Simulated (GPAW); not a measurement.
# Li K ELNES/XANES of LiAl3 (Pm-3m) from DFT, part 3 of 3

What does one-electron theory with a core hole give for the Li K edge of LiAl3 (Pm-3m)?

GPAW 26.7.0; X-ray absorption from dipole matrix elements to empty bands, plane-wave PAW LDA.

So far. Step 6 (Spectrum with FCH, Li atom 4): The scaled spectrum changes by 5 % r.m.s. The highest intensity below 16 eV goes from 6.3 eV (1.74) to 6.5 eV (1.74). Step 7 (Spectrum with HCH, Li atom 4): The scaled spectrum changes by 29 % r.m.s. A shift of +1.4 eV leaves 17 %. Another feature, at 15.5 eV (1.38), becomes the highest below 16 eV; the one at 6.3 eV (1.74) is now at 7.4 eV (1.36).

### 9. Spectrum with XCH, Li atom 4

A smaller cell brings the holes closer; here they are 4.0 Å apart.

Changed against the first core-hole run: supercell atoms from 8 to 4.

xas.py

```python
import numpy as np
from ase import Atoms
from ase.parallel import parprint, paropen
from gpaw import GPAW, PW, FermiDirac, Mixer, MixerDif, setup_paths
from gpaw.test import gen
setup_paths.insert(0, '.')
gen('Li', name='fch1s', xcname='LDA', corehole=(1, 0, 1), write_xml=True)
from gpaw.mpi import world
world.barrier()

atoms = Atoms('Al3Li',
    cell=[[3.995837, 0, 0],
     [0, 3.995837, 0],
     [0, 0, 3.995837]],
    scaled_positions=[[0, 0.5, 0.5],
     [0.5, 0, 0.5],
     [0.5, 0.5, 0],
     [0, 0, 0]],
    pbc=True)
atoms.calc = calc = GPAW(legacy_gpaw=True, mode=PW(500, force_complex_dtype=True), xc='LDA', setups={3: 'fch1s'},
    kpts={'size': (6, 6, 6), 'gamma': True}, occupations=FermiDirac(0.1),
    charge=-1, mixer=Mixer(0.1, 5, 50), maxiter=150,
    convergence={'density': 0.0001, 'eigenstates': 1e-6}, txt='scf.txt')
energy = atoms.get_potential_energy() + calc.get_reference_energy()
ef = calc.get_fermi_level()
out = dict(energy=energy, fermi=ef, forces=atoms.get_forces().tolist())
parprint(f'all-electron energy {energy:.4f} eV, Fermi level {ef:.4f} eV')
ev = np.array([[calc.get_eigenvalues(k, s) for k in range(len(calc.get_ibz_k_points()))] for s in range(calc.get_number_of_spins())])
out['homo'], out['lumo'], out['counts'] = ev[ev < ef].max(), ev[ev > ef].min(), sorted(set((ev < ef).sum((0, 2)).tolist()))
out['filled'] = (ev[:, 0] < ef).sum(1).tolist()

from ase.units import Ha
from gpaw.xas import dipole_matrix_elements
nb = int(calc.get_number_of_electrons() / 2) + 41
top, nb = nb, nb + 8 + nb // 12
nscf = calc.fixed_density(kpts={'size': (8, 8, 8), 'gamma': True}, nbands=nb,
    convergence={'bands': top, 'eigenstates': 5e-3}, maxiter=60, txt='nscf.txt')
cell = atoms.cell.array
ops = [cell.T @ U.T @ np.linalg.inv(cell.T) for U in nscf.wfs.kd.symmetry.op_scc]
E = np.arange(-6, 34, 0.1)
fwhm = np.interp(E, [4, 25], [0.9, 3.5])
Y, X, zero, highest = 0, 0, 1e9, 1e9
for spin in range(nscf.get_number_of_spins()):
    wfs = nscf.wfs
    mine = wfs.bd.get_slice()  # this rank's bands
    A = dipole_matrix_elements(wfs.setups[3])
    eps = np.zeros((wfs.kd.nibzkpts, nb))
    d = np.zeros((3, A.shape[1], wfs.kd.nibzkpts, nb), complex)
    for kpt in wfs.kpt_u:
        if kpt.s == spin and 3 in kpt.P_ani:
            eps[kpt.k, mine] = kpt.eps_n * Ha
            d[:, :, kpt.k, mine] = (kpt.weight * wfs.nspins / 2) ** 0.5 * np.inner(A, kpt.P_ani[3])
    world.sum(eps)
    world.sum(d)
    T = np.einsum('amkn,bmkn->abkn', d, d.conj()).real
    T = sum(np.einsum('ai,ijkn,bj->abkn', R, T, R) for R in ops) / len(ops)
    empty = eps > ef
    zero, highest = min(zero, eps[empty].min()), min(highest, eps[:, top - 1].min())
    lines = [(eps, T, empty)] if spin == 0 else lines + [(eps, T, empty)]
for eps, T, empty in lines:
    f = np.einsum('aakn->akn', T).reshape(3, -1)
    x = eps.ravel() - zero
    w = np.interp(x, E, fwhm) / 2.35482
    g = np.exp(-0.5 * ((E[:, None] - x) / w) ** 2) / (w * (2 * np.pi) ** 0.5)
    Y = Y + (f * empty.ravel()) @ g.T
    X = X + (f * ~empty.ravel()) @ g.T
out.update(E=E.round(2).tolist(), xas=Y.tolist(), xes=X.tolist(), zero=zero, valid=highest - zero, nk=len(eps), nb=nb)
for i in range(0, len(E), 10):
    parprint(f'{E[i]:7.2f}', *(f'{v:10.3e}' for v in Y[:, i]))
import json
with paropen('out.json', 'w') as f:
    json.dump(out, f)
```

Started as:

```bash
$ OMP_NUM_THREADS=1 mpirun -n 4 gpaw python xas.py
```

Numbers of over 12 decimals in the logs are rounded to 6 here.

The program printed:

```text
Input parameters:
  charge: -1
  convergence: {density: 0.0001,
                eigenstates: 1e-06}
  kpts: {gamma: True,
         size: (6, 6, 6)}
  maxiter: 150
  mixer: {backend: pulay,
          beta: 0.1,
          method: separate,
          nmaxold: 5,
          weight: 50}
  mode: {ecut: 500.0,
         force_complex_dtype: True,
         name: pw}
  occupations: {fixmagmom: False,
[...]
*p    :     0.626952
*d    :     0.000000
--------------------------------

Diagonalizing with gridspacing h=0.050

state   all-electron     PAW
-------------------------------
2s:      -0.451969    -0.451984
2p:      -0.373048    -0.373160
*d:                   -0.093511
*f:                   -0.020693
-------------------------------
all-electron energy -19893.1289 eV, Fermi level 6.0204 eV
[...]
32.00  2.128e-03  2.128e-03  2.128e-03
  33.00  2.193e-03  2.193e-03  2.193e-03
[key lines of the parts left out:]
Converged after 11 iterations.
Dipole moment: (-0.000000, -0.000000, -0.000000) |e|*Ang
Free energy:    -25.673941
Fermi level: 6.02038
```

It took 8.9 s on 4 MPI ranks of Intel Xeon Platinum 8488C (Sapphire Rapids), shared host; peak memory 0.21 GiB; 35 s of CPU time.

These settings depart from the first run's and aren't meant as converged.

Against the first run the r.m.s. difference is 15 %. Another feature, at 7.9 eV (1.67), becomes the highest below 16 eV; the one at 6.3 eV is gone.

| E (eV) | first run | this run |
| --- | --- | --- |
| -2.0 | 0.00 | 0.00 |
| -0.5 | 0.11 | 0.09 |
| 1.0 | 0.82 | 0.88 |
| 2.5 | 0.80 | 0.75 |
| 4.0 | 0.97 | 1.01 |
| 5.5 | 1.46 | 1.36 |
| 7.0 | 1.57 | 1.65 |
| 8.5 | 1.14 | 1.56 |
| 10.0 | 0.89 | 0.78 |
| 11.5 | 0.93 | 0.94 |
| 13.0 | 1.26 | 1.10 |
| 14.5 | 1.24 | 1.06 |
| 16.0 | 0.90 | 1.08 |
| 17.5 | 0.67 | 0.80 |
| 19.0 | 0.50 | 0.46 |
| 20.5 | 0.34 | 0.33 |
| 22.0 | 0.31 | 0.34 |
| 23.5 | 0.33 | 0.35 |
| 25.0 | 0.32 | 0.32 |
| 26.5 | 0.30 | 0.30 |
| 28.0 | 0.30 | 0.29 |
| 29.5 | 0.40 | 0.40 |

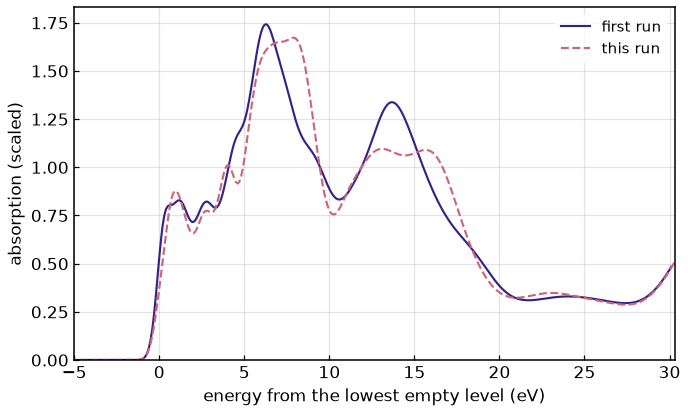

This run beside the first core-hole run.

### 10. What the core hole does

Both curves are counted from their own zero, so only the shift of weight within the empty states shows.

| E (eV) | no hole | XCH |
| --- | --- | --- |
| -2.0 | 0.00 | 0.00 |
| -1.0 | 0.00 | 0.00 |
| 0.0 | 0.20 | 0.53 |
| 1.0 | 0.35 | 0.82 |
| 2.0 | 0.51 | 0.72 |
| 3.0 | 0.56 | 0.81 |
| 4.0 | 0.67 | 0.97 |
| 5.0 | 0.67 | 1.24 |
| 6.0 | 0.63 | 1.70 |
| 7.0 | 0.99 | 1.57 |
| 8.0 | 1.05 | 1.25 |
| 9.0 | 1.10 | 1.08 |
| 10.0 | 1.29 | 0.89 |
| 11.0 | 1.06 | 0.86 |
| 12.0 | 0.97 | 1.02 |
| 13.0 | 1.16 | 1.26 |
| 14.0 | 1.22 | 1.32 |
| 15.0 | 1.29 | 1.12 |
| 16.0 | 1.45 | 0.90 |
| 17.0 | 1.55 | 0.73 |
| 18.0 | 1.48 | 0.62 |
| 19.0 | 1.31 | 0.50 |
| 20.0 | 1.05 | 0.38 |
| 21.0 | 0.76 | 0.32 |
| 22.0 | 0.56 | 0.31 |
| 23.0 | 0.46 | 0.32 |
| 24.0 | 0.41 | 0.33 |
| 25.0 | 0.39 | 0.32 |
| 26.0 | 0.36 | 0.31 |
| 27.0 | 0.32 | 0.30 |
| 28.0 | 0.29 | 0.30 |
| 29.0 | 0.26 | 0.35 |
| 30.0 | 0.25 | 0.47 |

With each curve scaled to its own mean, the area from −2 to 6 eV with the hole is 5.9 against 3.3, and the centre of weight from −1 to 20 eV moves by -2.4 eV: the hole pulls the absorber's empty states down.

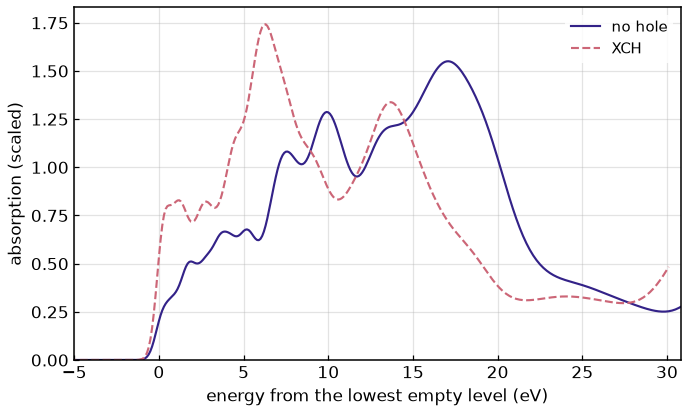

The Li K edge with and without the core hole, each from its own zero; the highest intensity below 16 eV lies at 6.3 eV with the hole.

### 11. Summary of results

- absorber and edge: Li K, atom 4 of the ground-state input (counted from 1)
- surroundings: 12 Al at 2.83 Å (cuboctahedral, site symmetry m-3m)
- highest intensity below 16 eV: 6.3 eV above the zero, height 1.74
- photon energy of the zero, with the added terms: 53.5 eV (raw 56.8 eV; LDA puts this hole about 1 eV below PBE, itself good to a few eV)

The Li K edge of atom 4, with 12 Al at 2.83 Å (cuboctahedral, site symmetry m-3m), has its highest intensity of the first 16 eV at 6.3 eV above the zero, near 60 eV in photon energy (LDA puts this hole about 1 eV below PBE, itself good to a few eV), 1.7 times the mean level of the first 20 eV (Gaussian full width 0.9 eV up to 4 eV, rising linearly to 3.5 eV at 25 eV). With each curve scaled to its own mean, the area from −2 to 6 eV with the hole is 5.9 against 3.3, and the centre of weight from −1 to 20 eV moves by -2.4 eV: the hole pulls the absorber's empty states down. Changing the core hole to FCH alters the shape by 5 % r.m.s., so the result is insensitive to this choice. Changing the core hole from full to half alters the shape by 29 % r.m.s., so the choice matters here. A cell with holes 4.0 Å apart changes the curve by 15 % r.m.s. (13 % after the best shift). The holes are only 5.7 Å apart, so the shape is probably not converged with cell size; no larger cell was run here. Lifetime broadening is put in by hand, and intensities beyond about 20 eV depend on it and on the partial waves; weight that the partial waves miss at high energy is lost. The structure is a computed Materials Project entry and may be a hypothetical form.

[Banner, clock and machine lines of the logs are left out without a mark of their own.]

[Logs are printed without paths, hosts, clocks, repeated set-up lines and the standing remarks that a program may print on its own settings, such as how far it seeks lower states.]

[Hosts, paths, dates, database ids (printed as entryN), source tags and the programs' standing remarks are cut or masked in the printed files.]

[Lists of maxima count a maximum above −3 eV only where it reaches 4 % of the highest in the window and stands out from its surroundings by 2 % of it (1.5 % where it reaches 55 %); shoulders and weaker maxima are passed over, and of the rest the first, up to two pre-edge ones and the few strongest are named.]
